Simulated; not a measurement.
# CrO2: field-gradient calculation

The run: field-gradient calculation of CrO2 (P4₂/mnm, 6 atoms in the cell). Method and program: DFT, PBE, plane waves, PAW, spin-polarised.

The structure derives from an entry of the Crystallography Open Database. Figures and captions count atoms from 1; the log counts them from 0 in places.

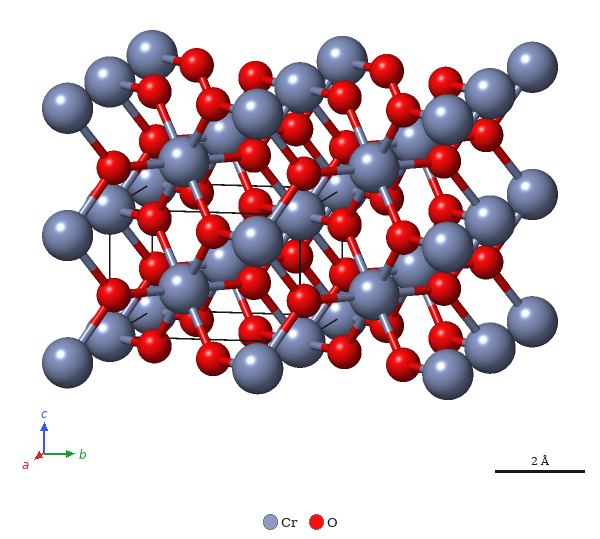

Figure 1. The input geometry (ball-and-stick view of the cell of the calculation, repeated 2 × 2 × 2, seen slightly off an axis).

**The input**
```yaml
crystal:
  lattice:
    - [4.421, 0.0, 0.0]
    - [0.0, 4.421, 0.0]
    - [0.0, 0.0, 2.917]
  atoms:
    - { symbol: Cr, position: [0.0, 0.0, 0.0], spin: 2.0 }
    - { symbol: Cr, position: [0.5, 0.5, 0.5], spin: 2.0 }
    - { symbol: O, position: [0.301, 0.301, 0.0] }
    - { symbol: O, position: [0.199, 0.801, 0.5] }
    - { symbol: O, position: [0.699, 0.699, 0.0] }
    - { symbol: O, position: [0.801, 0.199, 0.5] }
magnetization:
  spin_polarized: true
kpoints:
  mp_grid: { grid: [8, 8, 11] }
scf:
  occupations: { method: fermi_dirac, width: 0.05 }
  algorithm: density_mixing
hamiltonian:
  xc: pbe
  pseudopotentials: { kind: paw }
output:
  forces: true
  stress: true
  populations: true
  efg:
    quadrupole_moments_barn: { Cr: -0.15, O: -0.02558 }
    contact_densities: true
```

Hardware: 1 thread of Arm Neoverse V2, 112 GiB of memory available, shared host.

Launch command:
```bash
dft run input.yaml --threads 1 --pin off --max-ram 3072MiB --backend cpu --events-out ev --progress --plain --runs-dir out
```

**Output**
```
Engine: dft, aarch64-unknown-linux-gnu
Pseudopotentials: kind: paw
Pseudopotential: Cr, paw, valence charge 14, recommended cutoff 420 eV (normal), Cr.paw
Pseudopotential: O, paw, valence charge 6, recommended cutoff 420 eV (normal), O.paw
Functional definition: PBE
  parameter kappa = 0.804
  parameter beta = 0.06672455060314922
  exchange = pbe_x(kappa = kappa, mu = beta*pi^2/3)
  correlation = pbe_c(beta = beta)
Crystal: 6 atoms, lattice volume = 57.013 Å³
Basis set: ecut = 420 eV, 1121 PW (Γ), exchange–correlation on 60×60×40 points (8 copies of the dense FFT grid, shifted against one another)
Bands: 34, of which v1, the nominal top of the filled ones, is band 26 counted from 1 (25 counted from 0)
Symmetry: 16 space group operations
Space group: P42/mnm (ITA 136), of the structure as read, at distance tolerance 3.8e-5 Å
Magnetic group: BNS 136.495 (UNI 1155), of the structure as read, at distance tolerance 3.8e-5 Å
k-points: 90 of 704
Non-local potential: Cr, projectors of the file, l = 0: 3, l = 1: 2, l = 2: 3, l = 3: 1
Non-local potential: O, projectors of the file, l = 0: 2, l = 1: 2, l = 2: 1
PAW form: soft (Blöchl's): semilocal exchange-correlation on the pseudo side does not see the compensation charge
PAW one-centre angular grid: Cr, 590 points (default); XC on 64 Gauss nodes
PAW one-centre angular grid: O, 110 points (default); XC on 64 Gauss nodes
Initial density: superposition of atomic densities (chi_scale 0.1, normalization cell, long waves kept (reshape's long-wave potential 0.00 eV rms))
Starting moments: Σ|m| = 4 μB on 2 of 6 sites
Initial wavefunctions: pseudopotential atomic-orbital guess
Functional: x = pbe(κ = 0.804, μ = 0.2195149727645171), c = pbe(β = 0.06672455060314922)
SCF iter   1: F=—  HF=-9027.485528 eV  |F-HF|=—  |Δ(HF+E_count)|=         —  Δρ=5.98e-2 (↑3.99e-2 ↓5.98e-2)  dr2=2.92e0  dr2_m=5.87e-1  M=4.000 μB ∫|m|=4.311 μB  β_m=0.30  ethr=3.10e-3  ⟨swp⟩=5.2  Hψ=20178  notcnv=0
Mixer restart at iter 1: flushing history
preconditioner: auto → Kerker (q_TF=auto, 2.687 Å⁻¹)  [metal: Δε(μ)=0.009 eV  Ē_g=9.828 eV  σ=0.050 eV  W_gap=0.04  n_scr=18 (ndim 8)  ℏωp=29.5 eV  f_vac=0.000  D(μ)=1.82/eV (n_scr^D=10)]
spin=Collinear: Kerker preconditioning applied to the charge; magnetization (m = ρ↑ − ρ↓) channel mixes plain (no charge-response kernel on spin).
SCF iter   2: F=—  HF=-9027.014574 eV  |F-HF|=—  |Δ(HF+E_count)|=   4.71e-1  Δρ=3.91e-2 (↑3.07e-2 ↓3.91e-2)  dr2=8.65e-1  dr2_m=3.76e-1  M=4.000 μB ∫|m|=4.399 μB  β_m=0.54  ethr=3.10e-3  ⟨swp⟩=2.0  Hψ=9120  notcnv=0  defer=234
SCF iter   3: F=—  HF=-9026.781203 eV  |F-HF|=—  |Δ(HF+E_count)|=   2.33e-1  Δρ=1.25e-2 (↑9.82e-3 ↓1.25e-2)  dr2=9.19e-2  dr2_m=3.37e-2  M=4.000 μB ∫|m|=4.528 μB  β_m=0.63  ethr=1.66e-3  ⟨swp⟩=2.9  Hψ=10575  notcnv=0  defer=234
SCF iter   4: F=—  HF=-9026.782752 eV  |F-HF|=—  |Δ(HF+E_count)|=   1.55e-3  Δρ=2.48e-3 (↑2.48e-3 ↓1.79e-3)  dr2=8.14e-3  dr2_m=4.10e-4  M=4.000 μB ∫|m|=4.601 μB  β_m=0.82  ethr=1.77e-4  ⟨swp⟩=2.8  Hψ=11978  notcnv=0  defer=234
SCF iter   5: F=—  HF=-9026.787082 eV  |F-HF|=—  |Δ(HF+E_count)|=   4.33e-3  Δρ=8.53e-4 (↑8.53e-4 ↓7.17e-4)  dr2=2.08e-3  dr2_m=1.77e-5  M=4.000 μB ∫|m|=4.612 μB  β_m=0.91  ethr=1.56e-5  ⟨swp⟩=2.1  Hψ=9886  notcnv=0  defer=234
SCF iter   6: F=—  HF=-9026.787440 eV  |F-HF|=—  |Δ(HF+E_count)|=   3.58e-4  Δρ=4.90e-4 (↑4.90e-4 ↓3.82e-4)  dr2=3.73e-4  dr2_m=3.85e-6  M=4.000 μB ∫|m|=4.614 μB  β_m=0.95  ethr=3.99e-6  ⟨swp⟩=2.1  Hψ=8513  notcnv=0  defer=234
SCF iter   7: F=—  HF=-9026.787613 eV  |F-HF|=—  |Δ(HF+E_count)|=   1.74e-4  Δρ=3.42e-4 (↑3.42e-4 ↓1.72e-4)  dr2=1.22e-4  dr2_m=4.61e-6  M=4.000 μB ∫|m|=4.612 μB  β_m=0.98  ethr=7.18e-7  ⟨swp⟩=2.0  Hψ=8821  notcnv=0  defer=234
SCF iter   8: F=—  HF=-9026.787616 eV  |F-HF|=—  |Δ(HF+E_count)|=   2.52e-6  Δρ=8.02e-5 (↑8.02e-5 ↓6.57e-5)  dr2=1.19e-5  dr2_m=1.02e-7  M=4.000 μB ∫|m|=4.613 μB  β_m=0.99  ethr=2.35e-7  ⟨swp⟩=2.7  Hψ=11001  notcnv=0  defer=234
SCF iter   9: F=—  HF=-9026.787977 eV  |F-HF|=—  |Δ(HF+E_count)|=   3.61e-4  Δρ=1.88e-5 (↑1.47e-5 ↓1.88e-5)  dr2=6.23e-7  dr2_m=7.10e-9  M=4.000 μB ∫|m|=4.612 μB  β_m=0.99  ethr=2.28e-8  ⟨swp⟩=2.4  Hψ=9634  notcnv=0  defer=234
SCF iter  10: F=—  HF=-9026.787977 eV  |F-HF|=—  |Δ(HF+E_count)|=   1.93e-7  Δρ=2.79e-6 (↑2.79e-6 ↓2.12e-6)  dr2=9.71e-9  dr2_m=3.29e-10  M=4.000 μB ∫|m|=4.612 μB  β_m=0.99  ethr=1.20e-9  ⟨swp⟩=2.2  Hψ=8805  notcnv=0  defer=234
SCF iter  11: F=-9026.787977 eV  HF=-9026.787977 eV  |F-HF|=6.33e-10  |Δ(HF+E_count)|=   6.65e-9  Δρ=6.62e-7 (↑6.54e-7 ↓6.62e-7)  dr2=6.27e-10  dr2_m=1.36e-11  M=4.000 μB ∫|m|=4.612 μB  ethr=1.87e-11  ⟨swp⟩=3.8  Hψ=19375  notcnv=0
SCF 1 converged in 11 iterations: F = -9026.787977 eV  dr2 = 6.27e-10
  greatest PAW one-centre occupation: 1.000 electrons in one spin orbital (limit 2), on the Cr atom at site 1 (counted from 0), in its partial waves of l = 0
```

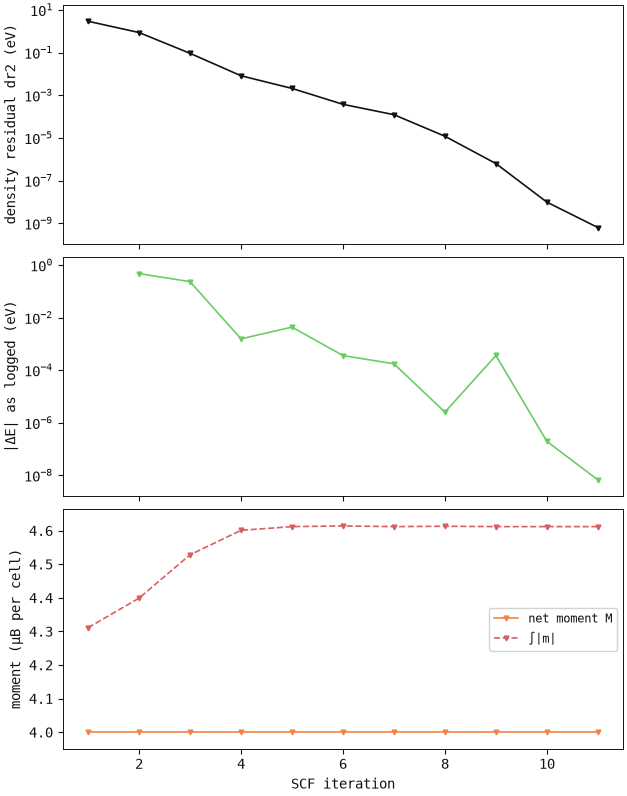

Figure 2. Convergence of the self-consistent field: density residual dr2, size of the energy change and magnetic moment against the SCF iteration. The residual falls at every step. The net moment stays at 4.0 μB per cell.

```
SCF converged after 11 iterations
Magnetization: 4.0000 μB (28.0000 up, 24.0000 down)
Absolute magnetization: 4.6125 μB (∫|ρ↑−ρ↓|, with the PAW one-centre terms)
Spin contamination: 0.1108 ħ² per cell (⟨S²⟩ above its minimum at these occupations)
Per-site moments (μB) at R_I (Å): [(1.7238714474345465, 0.7762935204480585), (1.723871447434547, 0.7762935204480587), (-0.06344302365355739, 0.7762935204480585), (-0.06344302365355745, 0.7762935204480587), (-0.0634430236535577, 0.7762935204480589), (-0.0634430236535573, 0.7762935204480587)]
Free energy (F): -9026.787977 eV
Harris-Foulkes:  -9026.787977 eV  (|F-HF|=6.33e-10)
Internal energy: -9026.776118 eV  (E = F + TS)
E sigma→0 (E₀):  -9026.782048 eV
Entropy (-TS):   -0.011859 eV (-1.977 meV/atom)
Fermi energy:    10.788278 eV
--- Per-component energies (eV) ---
  E_band       = -504.228832
  E_kinetic    = 1377.255410
  E_local      = -4410.697980  (includes V_loc(G=0)·N_el)
  E_nonlocal   = 345.775850
  E_hartree    = 1761.760597
  E_xc         = -571.860958
  E_vxc        = -729.497578  (∫ρ·V_xc dr)
  E_paw        = -3016.877502  (= ΣΔE_a)
  E_vpaw       = -610.597345  (= ΣTr[D̂ρ^β])
  E_aug_tail   = 0.010918  (compensation charges beyond the density's cutoff)
  E_ewald      = -4512.142452
  E_smearing   = -0.011859  (= −TS)
  E_closure    = -0.000000  (closes the sum)
  Σ components = -9026.787977   (vs F -9026.787977, Δ=0.00e0)
--- Forces (eV/Å), atoms counted from 1 ---
  atom   1  Cr     0.00000000    -0.00000000     0.00000000
  atom   2  Cr     0.00000000    -0.00000000     0.00000000
  atom   3  O      0.19312326     0.19312326     0.00000000
  atom   4  O     -0.19312326     0.19312326     0.00000000
  atom   5  O     -0.19312326    -0.19312326     0.00000000
  atom   6  O      0.19312326    -0.19312326     0.00000000
  max |Σ_I F_I| component: 2.78e-17 eV/Å
--- Stress (GPa, compression-positive) ---
        2.722009       0.000000       0.000000
        0.000000       2.722009       0.000000
        0.000000       0.000000       1.680583
  P = ⅓ Tr σ = 2.3749 GPa (23.749 kbar)
--- PAW observables at the nuclei: V_zz in 10²¹ V/m², potentials from the cell's mean, atoms counted from 1 ---
  atom   1  Cr V_zz =    -4.321644   η = 0.0484   by run symmetry: allowed   C_q = +15.6745 MHz
            electrostatic potential = -2857.842937 V   contact ρ = 76330.193984 e/Å³   contact ρ_s (e/Å³): all electrons -1.056433, valence +3.011685
  atom   2  Cr V_zz =    -4.321644   η = 0.0484   by run symmetry: allowed   C_q = +15.6745 MHz
            electrostatic potential = -2857.842937 V   contact ρ = 76330.193984 e/Å³   contact ρ_s (e/Å³): all electrons -1.056433, valence +3.011685
  atom   3  O  V_zz =    +2.802343   η = 0.9247   by run symmetry: allowed   C_q = -1.7333 MHz
            electrostatic potential = -625.004923 V   contact ρ = 2157.777806 e/Å³   contact ρ_s (e/Å³): all electrons -0.138892, valence -0.242538
  atom   4  O  V_zz =    +2.802343   η = 0.9247   by run symmetry: allowed   C_q = -1.7333 MHz
            electrostatic potential = -625.004923 V   contact ρ = 2157.777806 e/Å³   contact ρ_s (e/Å³): all electrons -0.138892, valence -0.242538
  atom   5  O  V_zz =    +2.802343   η = 0.9247   by run symmetry: allowed   C_q = -1.7333 MHz
            electrostatic potential = -625.004923 V   contact ρ = 2157.777806 e/Å³   contact ρ_s (e/Å³): all electrons -0.138892, valence -0.242538
  atom   6  O  V_zz =    +2.802343   η = 0.9247   by run symmetry: allowed   C_q = -1.7333 MHz
            electrostatic potential = -625.004923 V   contact ρ = 2157.777806 e/Å³   contact ρ_s (e/Å³): all electrons -0.138892, valence -0.242538
--- Band table (eV; the first three rows and the last of 180) ---
  k-point 0 ↑: bands = ["-62.6856", "-62.6800", "-34.0837", "-34.0837", "-33.9626", "-33.9626", "-33.8892", "-33.8742", "-9.0201", "-7.3062", "-6.8783", "-6.8783", "3.1241", "3.7969", "4.2721", "5.4700", "5.4700", "6.8898", "6.8898", "7.3061", "9.1014", "9.1567", "9.5282", "9.5355", "9.5355", "9.5953", "9.6452", "9.6452", "10.1299", "11.9656", "12.0063", "14.5101", "14.5101", "15.5670"]
  k-point 1 ↑: bands = ["-62.6845", "-62.6791", "-34.0822", "-34.0822", "-33.9609", "-33.9609", "-33.9017", "-33.8873", "-8.9414", "-7.2810", "-6.8963", "-6.8963", "3.2357", "3.8713", "4.3678", "5.3650", "5.3650", "6.9969", "7.0687", "7.0687", "8.4092", "8.9554", "8.9554", "9.5536", "9.6499", "9.6783", "10.0094", "10.1782", "10.1782", "11.9607", "12.1000", "14.3590", "14.3590", "15.4503"]
  k-point 2 ↑: bands = ["-62.6813", "-62.6767", "-34.0785", "-34.0785", "-33.9563", "-33.9563", "-33.9351", "-33.9226", "-8.7178", "-7.2228", "-6.9449", "-6.9449", "3.5475", "4.0719", "4.6504", "5.2021", "5.2021", "6.3296", "7.4292", "7.4292", "7.5598", "8.2991", "8.2991", "9.4298", "9.7962", "9.8630", "9.9913", "10.6880", "10.6880", "11.8254", "12.4106", "14.0446", "14.0446", "15.0873"]
  k-point 89 ↓: bands = ["-60.4154", "-60.4154", "-32.0766", "-32.0766", "-31.7137", "-31.7137", "-31.6723", "-31.6723", "-7.3796", "-7.3796", "-7.3124", "-7.3124", "4.4951", "4.4951", "4.6288", "4.6288", "6.0640", "6.0640", "6.8763", "6.8763", "8.3201", "8.3201", "9.1131", "9.1131", "12.1338", "12.1338", "12.7445", "12.7445", "12.9762", "12.9762", "14.6770", "14.6770", "14.9959", "14.9959"]
--- Löwdin populations: 6 sites ---
  site symbol       q [e]    m [muB]
     0     Cr     12.7018     2.1061
     1     Cr     12.7018     2.1061
     2      O      6.5935    -0.0713
     3      O      6.5935    -0.0713
     4      O      6.5935    -0.0713
     5      O      6.5935    -0.0713
  spilling = 0.004279 (of n_electrons = 52.000000)
```

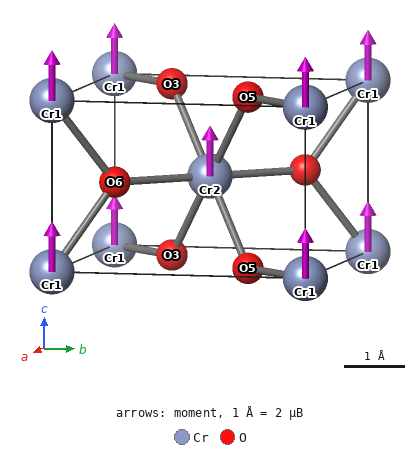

Figure 3. Magnetic moments of the sites as pink arrows (ball-and-stick view of the cell of the calculation, seen slightly off an axis; atoms are numbered from 1 in the order of the input); small moments hardly show. The run is collinear, so the axis drawn is arbitrary. Site moments: Cr1, Cr2 (1.72 μB); all 4 O atoms (−0.06 μB). They are counted near the atoms and needn't add up to the moment of the cell.

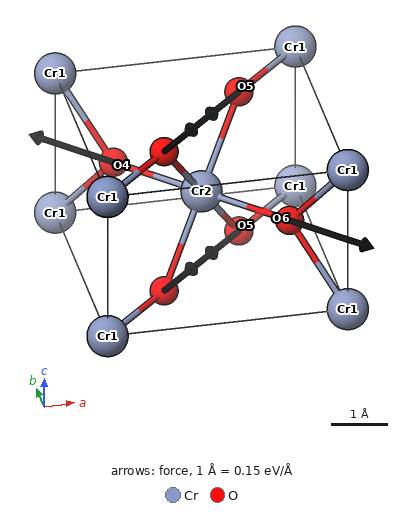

Figure 4. Forces on the atoms as black arrows (ball-and-stick view of the cell of the calculation, seen at an oblique angle; atoms are numbered from 1 in the order of the input). The largest act on all 4 O atoms (0.27 eV/Å). The geometry is not a stationary point of this energy.

**Results in brief**

| quantity | value |
| --- | --- |
| outcome | converged |
| space group (tolerance 0.01 Å) | P4₂/mnm (136) |
| electrons treated | 52 |
| free energy | −9026.7880 eV |
| Fermi energy | 10.788 eV |
| net moment of the cell | 4.00 μB |
| integrated absolute moment | 4.61 μB |
| pressure | 2.37 GPa |
| field gradient V_zz (10²¹ V/m²) | Cr −4.32, Cr −4.32, O 2.80, O 2.80, O 2.80, O 2.80 |
| largest force (length of the vector) | 0.273 eV/Å |
| wall time | 28 s |
| peak memory | 0.54 GiB |

Settings chosen away from the usual ones: scf.algorithm = "density_mixing".
